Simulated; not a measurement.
# Bands by layer and vacuum level of monolayer T-SnO2, part 2 of 3

Aim: the bands that angle-resolved photoemission would see on monolayer T-SnO2, and the vacuum level. Spin–orbit coupling is left out of the bands unless a step names it.

DFT, r2SCAN, plane-wave PAW, default files, scalar-relativistic.

So far, gap on the k-mesh (eV): step 2 (the crystal that the slab is cut from) 2.61.

### Step 4. Layer-resolved bands, DOS and potential

The main run: bands along the zone's path, the projected DOS and the planar potential.

input.yaml reads:

```yaml
crystal:
  lattice:
    - [3.2305756169, -3.0e-10, 0.0]
    - [-1.6152878082, 2.7977605532, 0.0]
    - [0.0, 0.0, 17.0316038511]
  atoms:
    - { symbol: O, position: [0.3333333333, 0.6666666667, 0.5570674281] }
    - { symbol: Sn, position: [0.0, 0.0, 0.5] }
    - { symbol: O, position: [0.6666666667, 0.3333333333, 0.4429325719] }
kpoints:
  mp_grid: { grid: [12, 12, 1] }
scf:
  occupations: { method: fermi_dirac, width: 0.02 }
  n_extra_bands: 8
hamiltonian:
  xc: r2scan
  pseudopotentials: { kind: paw }
output:
  forces: true
  write_potential: true
  volumetric_format: []
  efg: { contact_densities: true }
  dos:
    projected: true
    de: 0.05
    e_range: [-30, 12]
    method: { smearing: { sigma: 0.12, scheme: gaussian } }
  eigenstates:
    kpoints:
      - [0.33333333, 0.33333333, 0.0]
      - [0.31666667, 0.31666667, 0.0]
      - [0.3, 0.3, 0.0]
      - [0.28333333, 0.28333333, 0.0]
      - [0.26666667, 0.26666667, 0.0]
      - [0.25, 0.25, 0.0]
      # [... 40 more points ...]
      - [0.36666667, 0.26666667, 0.0]
      - [0.35, 0.3, 0.0]
    e_range: [-8.0, 6.0]
    unfold:
      supercell_matrix: [[1, 0, 0], [0, 1, 0], [0, 0, 1]]
      layers:
        axis: 3
        edges: [0.2055, 0.411001, 0.425679, 0.574321, 0.588999, 0.7945]
```

Run with:

```sh
dft run input.yaml --threads 2 --pin off --max-ram 4096MiB --backend cpu --events-out ev --progress --plain --runs-dir out
```

Numbers of over 12 decimals in the logs are rounded to 6 here.

What it wrote:

```text
[...]
Crystal: 3 atoms, lattice volume = 153.938 Å³
Basis set: ecut = 500 eV, 3885 PW (Γ), exchange–correlation on 96×96×500 points (64 copies of the dense FFT grid, shifted against one another)
Bands: 21, of which v1, the nominal top of the filled ones, is band 13 counted from 1 (12 counted from 0)
Symmetry: 12 space group operations
[...]
k-points: 19 of 144
[...]
SCF iter   1: F=—  HF=-7175.427552 eV  |F-HF|=—  |Δ(HF+E_count)|=         —  Δρ=5.09e-3  dr2=3.15e-2  dr2_τ=1.21e-1  ethr=1.77e-3  ⟨swp⟩=8.3  Hψ=2508  notcnv=0  defer=2
[...]
SCF iter   6: F=-7175.480185 eV  HF=-7175.480185 eV  |F-HF|=1.34e-8  |Δ(HF+E_count)|=   1.55e-6  Δρ=4.49e-6  dr2=1.87e-8  dr2_τ=3.05e-9  ethr=3.85e-10  ⟨swp⟩=19.9  Hψ=3806  notcnv=0
SCF 1 converged in 6 iterations: F = -7175.480185 eV  dr2 = 1.87e-8
[...]
SCF converged after 6 iterations
Free energy (F): -7175.480185 eV
[...]
Internal energy: -7175.480185 eV  (E = F + TS)
E sigma→0 (E₀):  -7175.480185 eV
Fermi energy:    -2.967985 eV
[...]
--- Forces (eV/Å), atoms counted from 1 ---
  atom   1  O      0.00000000     0.00000000     0.00461442
  atom   2  Sn    -0.00000000    -0.00000000     0.00000000
  atom   3  O     -0.00000000    -0.00000000    -0.00461442
  max |Σ_I F_I| component: 2.78e-17 eV/Å
[...]
atom   1  O  V_zz =    -7.373663   η = 0.0000   by run symmetry: allowed
            electrostatic potential = -612.336266 V   contact ρ = 2153.483693 e/Å³
  atom   2  Sn V_zz =   +13.576894   η = 0.0000   by run symmetry: allowed
            electrostatic potential = -8159.579885 V   contact ρ = 1235454.324803 e/Å³
  atom   3  O  V_zz =    -7.373663   η = 0.0000   by run symmetry: allowed
            electrostatic potential = -612.336266 V   contact ρ = 2153.483693 e/Å³
--- Band table (eV; the first three rows and the last of 19) ---
  k-point 0: bands = [... 9 lower, -5.8403, -5.4011, -5.4011, -5.2235, -1.4042, 1.9472, 3.9926, 4.2810, ... 4 higher]
  k-point 1: bands = [... 9 lower, -6.0590, -5.6096, -5.2820, -4.9878, -1.0391, 2.1775, 4.1125, 4.4225, ... 4 higher]
  k-point 2: bands = [... 9 lower, -6.4705, -5.7797, -5.1348, -4.8346, -0.1968, 2.7232, 4.4534, 4.8456, ... 4 higher]
  k-point 18: bands = [... 9 lower, -8.1859, -7.1199, -4.7054, -4.7054, 2.5863, 5.9447, 7.0433, 7.0433, ... 4 higher]
```

Run time: 10 s. Hardware: 2 threads of Arm Neoverse V2, shared host; peak memory 0.71 GiB.

Numbers from this step:

- free energy: -7175.4802 eV
- Fermi energy: -2.968 eV
- gap on the k-mesh: 3.178 eV
- share of occupied states in no projected shell: 0.0054 of the occupied states in the window
- ionisation potential, upper face: 8.585 eV
- upper vacuum level less the lowest empty level (Kohn–Sham affinity): 5.406 eV
- ionisation potential, lower face: 8.585 eV

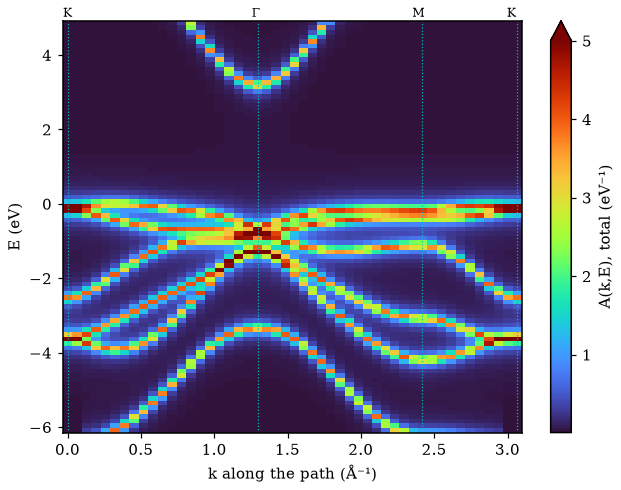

A(k,E), total over k along the path and E. Zero: valence-band maximum.

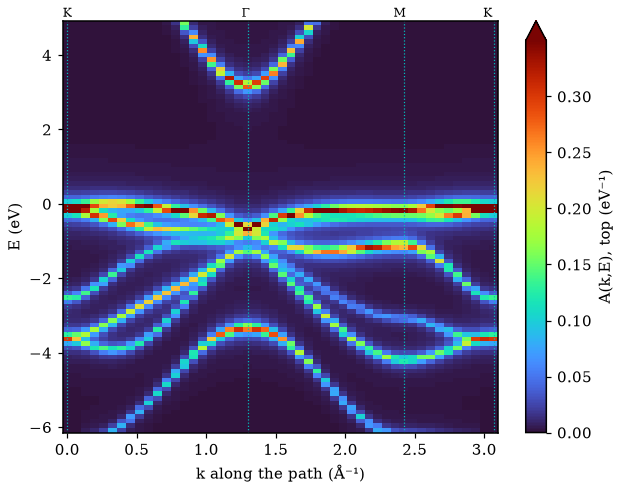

A(k,E), top over k along the path and E. Zero: valence-band maximum.

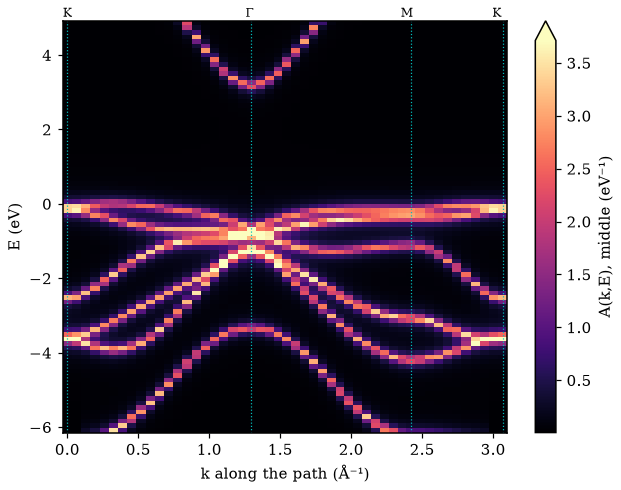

A(k,E), middle over k along the path and E. Zero: valence-band maximum.

Peaks of A(k,E) at the labelled points: for each region the eleven nearest the zero at most, each over 6 % of that point's highest, and the highest may be left out; weight and spread sum the levels within three half widths or 0.3 eV, so near peaks share levels. Peaks of the spectral function:

| point | weight on | E (eV) | A (1/eV) | weight near the peak | rms spread of levels (eV) |
| --- | --- | --- | --- | --- | --- |
| K | total | -3.61 | 7.979 | 2 | 0 |
| K | total | -2.55 | 3.992 | 1 | 0 |
| K | total | -0.13 | 7.959 | 2 | 0 |
| K | top | -3.61 | 0.327 | 0.082 | 0 |
| K | top | -2.55 | 0.139 | 0.035 | 0 |
| K | top | -0.13 | 0.622 | 0.156 | 0 |
| K | middle | -3.61 | 6.358 | 1.594 | 0 |
| K | middle | -2.55 | 3.27 | 0.82 | 0 |
| K | middle | -0.13 | 5.345 | 1.343 | 0 |
| Γ | total | -3.35 | 3.989 | 1 | 0 |
| Γ | total | -1.27 | 8.204 | 2 | 0 |
| Γ | total | -0.83 | 8.799 | 3 | 0.084 |
| Γ | total | -0.65 | 5.506 | 3 | 0.084 |
| Γ | total | 3.17 | 3.98 | 1 | 0 |
| Γ | top | -3.35 | 0.332 | 0.083 | 0 |
| Γ | top | -1.27 | 0.166 | 0.039 | 0 |
| Γ | top | -0.65 | 0.466 | 0.148 | 0.078 |
| Γ | top | 3.17 | 0.361 | 0.091 | 0 |
| Γ | middle | -3.35 | 2.528 | 0.633 | 0 |
| Γ | middle | -1.27 | 7.112 | 1.738 | 0 |
| Γ | middle | -0.83 | 7.501 | 2.357 | 0.078 |
| Γ | middle | 3.17 | 2.968 | 0.746 | 0 |
| M | total | -4.19 | 4.001 | 1 | 0 |
| M | total | -3.07 | 3.985 | 1 | 0 |
| M | total | -1.13 | 4 | 1 | 0 |
| M | total | -0.35 | 4.542 | 2 | 0.101 |
| M | total | -0.17 | 4.548 | 2 | 0.101 |
| M | top | -4.19 | 0.171 | 0.043 | 0 |
| M | top | -3.07 | 0.07 | 0.017 | 0 |
| M | top | -1.13 | 0.329 | 0.083 | 0 |
| M | top | -0.17 | 0.381 | 0.117 | 0.082 |
| M | middle | -4.19 | 3.171 | 0.792 | 0 |
| M | middle | -3.07 | 3.532 | 0.887 | 0 |
| M | middle | -1.11 | 2.593 | 0.645 | 0 |
| M | middle | -0.35 | 3.715 | 1.481 | 0.1 |
| M | middle | -0.17 | 3.004 | 1.481 | 0.1 |

The DOS has structure finer than the step of the table below, so its rows give means over 2.5 eV, whole bins alone (the curve runs from -23.0 to 11.9 eV). Peaks (eV: height): total -20.11: 19.5, -1.21: 4.27, -0.11: 6.89, 11.19: 4.52; O 2p -3.91: 2.38, -2.91: 1.90, -1.21: 3.91, -0.11: 6.73; Sn 5p 7.79: 0.786, 8.39: 1.13, 10.09: 1.16, 11.19: 1.51; Sn 5s -6.21: 0.860, 5.79: 0.533, 6.29: 1.09, 6.69: 0.649; O 2s -18.11: 0.925, -17.81: 1.31, -16.91: 0.835, -15.91: 2.60.

Table of DOS by E, zero at the valence-band maximum; means over each step; values in states/eV/cell:

| E (eV) | total | O 2p | Sn 5p | Sn 5s | O 2s | Sn 4d |
| --- | --- | --- | --- | --- | --- | --- |
| -20.0 | 3.98 | 0.0319 | 0.0244 | 0.0119 | 0.182 | 3.73 |
| -17.5 | 0.992 | 0.0110 | 0.153 | 0.0505 | 0.672 | 0.101 |
| -15.0 | 0.596 | 0.00284 | 0.0301 | 0.00796 | 0.440 | 0.113 |
| -12.5 | 0 | 0 | 0 | 0 | 0 | 0 |
| -10.0 | 0 | 0 | 0 | 0 | 0 | 0 |
| -7.5 | 0.124 | 0.0696 | 4.2e-5 | 0.0510 | 0.00267 | 3.2e-4 |
| -5.0 | 1.02 | 0.644 | 0.0867 | 0.213 | 0.0621 | 0.00344 |
| -2.5 | 1.70 | 1.41 | 0.211 | 0.0112 | 0.0430 | 0.00915 |
| 0.0 | 1.95 | 1.88 | 0.0245 | 0.00215 | 0.00530 | 0.0163 |
| 2.5 | 0.0379 | 0.0111 | 1.0e-3 | 0.0191 | 0.00543 | 5.2e-5 |
| 5.0 | 0.386 | 0.146 | 0.0152 | 0.180 | 0.0315 | 3.0e-4 |
| 7.5 | 0.931 | 0.198 | 0.396 | 0.202 | 0.0666 | 5.0e-4 |
| 10.0 | 1.91 | 0.140 | 0.617 | 0.0291 | 0.0502 | 4.9e-4 |

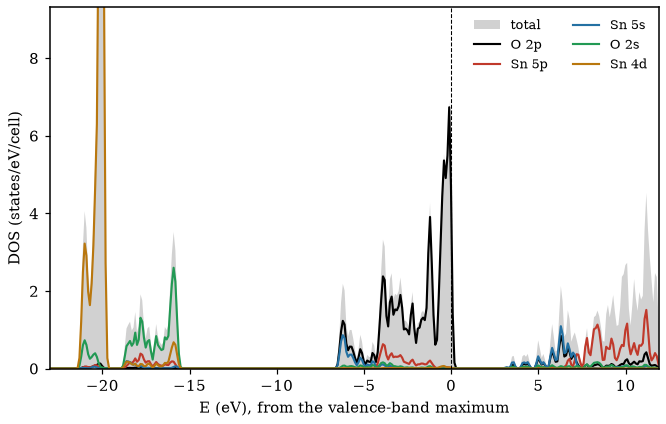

DOS against E. The peaks of deep states run off the scale.

Simulated valence spectra by photon energy, shown to 13 eV, since a deeper line would dwarf them at some energies; the 100 % can be that line's tail at the edge; this run's widths, added to any smearing of the DOS itself: Gaussian 0.1 eV, Lorentzian 0.1 eV. Intensity against binding energy, zero at the valence-band maximum; values in % of the maximum within 13 eV:

| binding energy (eV) | 60 eV | 1486.7 eV | 2150 eV | 9251.7 eV |
| --- | --- | --- | --- | --- |
| -1 | 0.979 | 1.19 | 0.840 | 0.191 |
| 0 | 70.6 | 56.5 | 35.4 | 4.82 |
| 1 | 31.1 | 34.9 | 24.8 | 6.29 |
| 2 | 18.3 | 24.5 | 18.8 | 6.61 |
| 3 | 30.7 | 51.7 | 41.9 | 17.1 |
| 4 | 32.1 | 79.3 | 68.4 | 35.8 |
| 5 | 5.27 | 24.3 | 22.9 | 19.5 |
| 6 | 13.9 | 68.0 | 67.3 | 65.7 |
| 7 | 0.529 | 2.52 | 2.33 | 1.80 |
| 8 | 0.244 | 1.30 | 1.09 | 0.504 |
| 9 | 0.201 | 1.24 | 0.999 | 0.324 |
| 10 | 0.199 | 1.38 | 1.10 | 0.287 |
| 11 | 0.220 | 1.67 | 1.31 | 0.304 |
| 12 | 0.264 | 2.15 | 1.69 | 0.366 |

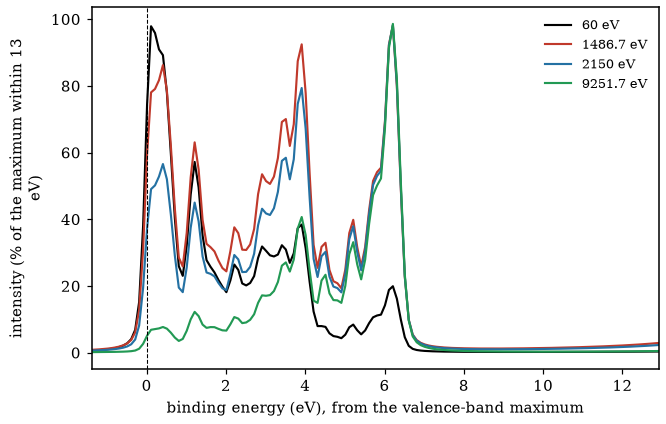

Intensity against binding energy.

Maxima picked by a test of local sharpness, so broad peaks and shoulders can be missing; peaks within 0.45 eV of a curve's cut are left out. Valence peaks, by row, the first 40 of 56 rows:

| photon energy (eV) | binding energy (eV) | height (% of the maximum within 13 eV) | main shell | its share (%) |
| --- | --- | --- | --- | --- |
| 60 | 20.99 | 226 | Sn 4d | 97.53 |
| 60 | 20.09 | 1218 | Sn 4d | 99.8 |
| 60 | 18.54 | 21.8 | Sn 4d | 75.53 |
| 60 | 18.14 | 18.24 | Sn 4d | 61.83 |
| 60 | 17.79 | 19.84 | Sn 4d | 51.17 |
| 60 | 17.34 | 15.78 | Sn 4d | 62.47 |
| 60 | 15.89 | 61.51 | Sn 4d | 71 |
| 60 | 6.185 | 20.31 | O 2p | 91.09 |
| 60 | 3.885 | 39.37 | O 2p | 93.73 |
| 60 | 3.435 | 32.73 | O 2p | 93.14 |
| 60 | 2.935 | 31.97 | O 2p | 95.38 |
| 60 | 2.235 | 26.94 | O 2p | 95.82 |
| 60 | 1.235 | 57.6 | O 2p | 96.64 |
| 60 | 0.1355 | 100 | O 2p | 97.63 |
| 1487 | 20.99 | 1869 | Sn 4d | 94.7 |
| 1487 | 20.09 | 9783 | Sn 4d | 99.83 |
| 1487 | 18.49 | 252.4 | Sn 4d | 50.8 |
| 1487 | 18.14 | 239.4 | O 2s | 52.02 |
| 1487 | 17.79 | 283.7 | O 2s | 62.04 |
| 1487 | 17.39 | 201.1 | O 2s | 54.65 |
| 1487 | 16.89 | 193.2 | O 2s | 57.58 |
| 1487 | 15.89 | 703.1 | Sn 4d | 49.9 |
| 1487 | 6.185 | 100 | Sn 5s | 74.08 |
| 1487 | 3.885 | 94.02 | Sn 5p | 35.23 |
| 1487 | 3.485 | 71.92 | Sn 5p | 29.7 |
| 1487 | 1.235 | 63.51 | O 2p | 52.01 |
| 1487 | 0.3855 | 86.31 | O 2p | 59.41 |
| 1487 | 0.1355 | 79.89 | O 2p | 72.51 |
| 2150 | 20.99 | 1453 | Sn 4d | 94.51 |
| 2150 | 20.09 | 7589 | Sn 4d | 99.82 |
| 2150 | 18.49 | 205.2 | Sn 4d | 48.47 |
| 2150 | 18.14 | 195.2 | O 2s | 50.75 |
| 2150 | 17.79 | 230.8 | O 2s | 60.67 |
| 2150 | 17.39 | 161.7 | O 2s | 54.05 |
| 2150 | 16.89 | 154.4 | O 2s | 57.28 |
| 2150 | 15.89 | 555.7 | Sn 4d | 48.97 |
| 2150 | 6.185 | 100 | Sn 5s | 82.02 |
| 2150 | 3.885 | 80.6 | Sn 5p | 42.84 |
| 2150 | 3.485 | 59.96 | Sn 5p | 37.14 |
| 2150 | 1.235 | 45.33 | O 2p | 40.8 |

From the valence-band maximum. Table of planar mean, electrostatic potential by z:

| z (Å) | planar mean, electrostatic potential (eV) |
| --- | --- |
| 0 | 8.59 |
| 2 | 8.58 |
| 4 | 8.58 |
| 6 | 8.49 |
| 8 | -6.19 |
| 10 | 3.67 |
| 12 | 8.58 |
| 14 | 8.58 |
| 16 | 8.58 |

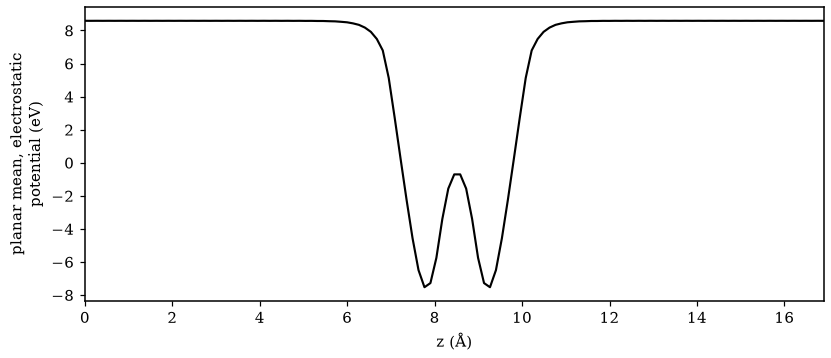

Planar mean, electrostatic potential, plotted against z.

The intensity has structure finer than the step of the table below, so its rows give means over 2 eV, whole bins alone (the curve runs from -23.0 to 1.39 eV). Peaks (eV: height): O K -3.8: 36.4, -1.2: 52.7, -0.2: 99.4; O K, E along x -6.2: 24.7, -3.8: 40.9, -1.2: 48.8, -0.5: 77.0; O K, E along y -6.2: 24.7, -3.8: 40.9, -1.2: 48.8, -0.5: 77.0; O K, E along z -1.2: 60.4, -0.1: 203.

Shapes are the site's partial DOS without matrix elements, which overweights lines from ligand s bands. Table of intensity by emission energy less the core level's binding energy, zero at the valence-band maximum; means over each step; values in % of the unpolarised maximum:

| emission energy less the core level's binding energy (eV) | O K | O K, E along x | O K, E along y | O K, E along z |
| --- | --- | --- | --- | --- |
| -22 | 0.121 | 0.0689 | 0.0689 | 0.226 |
| -20 | 0.775 | 0.776 | 0.776 | 0.774 |
| -18 | 0.286 | 0.152 | 0.152 | 0.553 |
| -16 | 0.146 | 0.166 | 0.166 | 0.107 |
| -14 | 0.0453 | 0.0473 | 0.0473 | 0.0414 |
| -12 | 0.0639 | 0.0680 | 0.0680 | 0.0556 |
| -10 | 0.110 | 0.122 | 0.122 | 0.0868 |
| -8 | 0.320 | 0.393 | 0.393 | 0.174 |
| -6 | 9.00 | 12.4 | 12.4 | 2.22 |
| -4 | 22.9 | 25.9 | 25.9 | 16.8 |
| -2 | 32.5 | 35.7 | 35.7 | 26.0 |
| 0 | 43.6 | 30.0 | 30.0 | 70.7 |

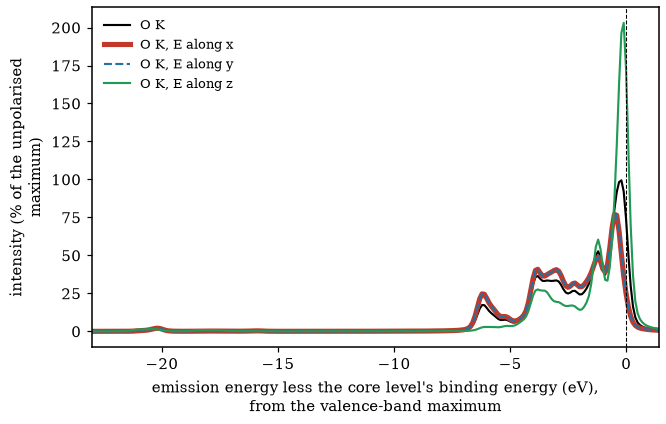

Intensity, plotted against emission energy less the core level's binding energy.

Sums over each group's atoms; left-over states aren't shared out by site. Site centres, by row:

| group | element | shell | occupied states | centre of occupied part (eV) | centre up to the window's top (eV) |
| --- | --- | --- | --- | --- | --- |
| layer 1 | O | 2s | 1.767 | -16.36 | -13.87 |
| layer 1 | O | 2p | 5.061 | -2.158 | -1.039 |
| layer 2 | Sn | 5s | 0.8693 | -8.137 | -0.1046 |
| layer 2 | Sn | 5p | 1.327 | -8.741 | 3.672 |
| layer 2 | Sn | 4d | 9.994 | -19.92 | -19.91 |
| layer 3 | O | 2s | 1.767 | -16.36 | -13.87 |
| layer 3 | O | 2p | 5.061 | -2.158 | -1.039 |

Recipe: projected DOS times atomic cross section and asymmetry factor (unpolarised light, 54.7° from the beam), occupied states only, Fermi edge at 300 K, a Lorentzian width of 0.1 eV growing by 0 eV per eV of binding energy, and a resolution of 0.1 eV. Each atom is damped by exp[−depth/(λ cos θ)], θ = 30° from the normal, λ from the universal curve. Curves are cut 10 eV under the photon energy, above any shell that the free atom's threshold puts out of reach, or at the lower edge of the window: 23 eV at 60 eV, 23 eV at 1486.7 eV, 23 eV at 2150 eV and 23 eV at 9251.7 eV. Matrix elements of the solid and inelastic losses aren't modelled, nor non-dipole terms, which matter above 3 keV.

Share of each shell in the spectrum's area (%), by photon energy:

| shell | 60 eV | 1486.7 eV | 2150 eV | 9251.7 eV |
| --- | --- | --- | --- | --- |
| O 2s | 2.9 | 8.0 | 8.1 | 12.0 |
| O 2p | 18.5 | 1.5 | 1.1 | 0.4 |
| Sn 5s | 0.1 | 1.3 | 1.8 | 10.9 |
| Sn 5p | 0.1 | 1.2 | 1.6 | 5.1 |
| Sn 4d | 78.4 | 88.0 | 87.4 | 71.7 |

Cross sections used, in Mb an electron:

| shell | 60 eV | 1486.7 eV | 2150 eV | 9251.7 eV |
| --- | --- | --- | --- | --- |
| O 2s | 0.41 | 9.4e-4 | 3.5e-4 | 4.8e-6 |
| O 2p | 0.89 | 6.3e-5 | 1.6e-5 | 5.3e-8 |
| Sn 5s | 0.050 | 6.1e-4 | 3.2e-4 | 1.8e-5 |
| Sn 5p | 0.028 | 3.7e-4 | 1.8e-4 | 5.4e-6 |
| Sn 4d | 4.0 | 0.0037 | 0.0013 | 1.0e-5 |

Regions along c: top from 10.0 to 13.5 Å, middle from 7.2 to 9.8 Å.

States with weight above 0.08 nearest the zero at K of the zone, within the window kept, -6.4 to 4.8 eV (levels that the program groups as degenerate share a row):

| E (eV) | weight, total | weight, top | weight, middle |
| --- | --- | --- | --- |
| -3.60 | 2.00 | 0.08 | 1.59 |
| -2.54 | 1.00 | 0.04 | 0.82 |
| -0.12 | 2.00 | 0.16 | 1.34 |

States with weight above 0.08 nearest the zero at Γ of the zone, within the window kept, -6.4 to 4.8 eV (levels that the program groups as degenerate share a row):

| E (eV) | weight, total | weight, top | weight, middle |
| --- | --- | --- | --- |
| -3.34 | 1.00 | 0.08 | 0.63 |
| -1.26 | 2.00 | 0.04 | 1.74 |
| -0.82 | 2.00 | 0.04 | 1.74 |
| -0.64 | 1.00 | 0.11 | 0.61 |
| 3.18 | 1.00 | 0.09 | 0.75 |

States with weight above 0.08 nearest the zero at M of the zone, within the window kept, -6.4 to 4.8 eV (levels that the program groups as degenerate share a row):

| E (eV) | weight, total | weight, top | weight, middle |
| --- | --- | --- | --- |
| -6.22 | 1.00 | 0.03 | 0.87 |
| -4.19 | 1.00 | 0.04 | 0.79 |
| -3.07 | 1.00 | 0.02 | 0.89 |
| -1.12 | 1.00 | 0.08 | 0.65 |
| -0.36 | 1.00 | 0.02 | 0.85 |
| -0.16 | 1.00 | 0.09 | 0.63 |

The largest force component on a free atom is 0.005 eV/Å, so the atoms are at rest for these settings too.

[end of part 2 of 3]

[Logs are printed without paths, hosts, clocks, repeated set-up lines and the standing remarks that a program may print on its own settings, such as how far it seeks lower states.]

[Hosts, paths, dates, database ids (printed as entryN), source tags and the programs' standing remarks are cut or masked in the printed files.]

[Maps of the electrostatic potential energy from the program leave out the sawtooth potential of an applied field or a dipole correction, so their vacuum need not be flat; work functions include it.]
